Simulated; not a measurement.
# The two refractive indices of MoSe₂

MoSe₂ (space group P6₃/mmc, No. 194); a = 3.288 Å and c = 12.900 Å. The program computed the response with r²SCAN, for independent particles, on a mesh of 9 × 9 × 2 k-points with the bands interpolated in between.

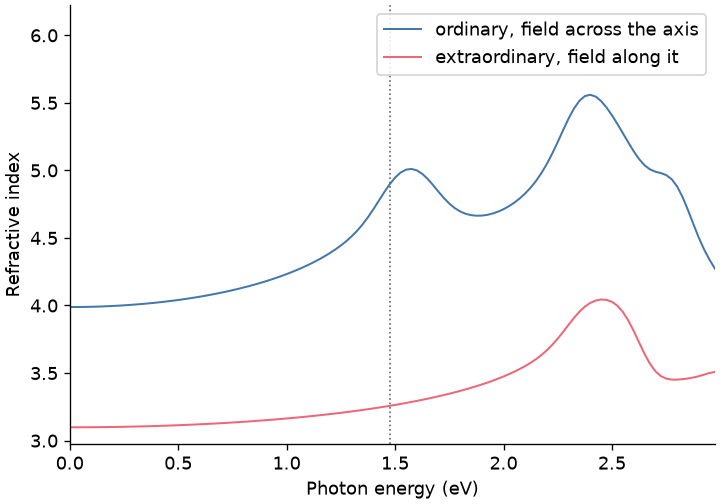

| photon energy (eV) | ordinary | extraordinary | difference |
| --- | --- | --- | --- |
| 0 | 3.988 | 3.098 | −0.890 |
| 1 | 4.232 | 3.163 | −1.069 |

In this calculation the crystal is optically negative below the gap: light polarised along the optic axis sees the lower index, and the difference far below the gap is −0.890. At 1.4 eV, just below the smallest vertical gap of 1.48 eV, it is −1.474. The dotted line marks that gap. Local fields are left out. They act differently on the two directions and can change the difference.

The smallest gap of all, 0.96 eV, is indirect; the weak absorption that sets in there needs phonons and is missing here. Since r²SCAN tends to underestimate gaps, a measured index is probably lower.

Run time: 3.5 min on 4 threads of Intel Xeon at 2.50GHz (Skylake/Cascade Lake), shared host (SCF, optical response and bands, r2SCAN, MoSe2, 6 atoms, k-mesh 8×8×2, cutoff 500 eV, dense mesh 9×9×2).
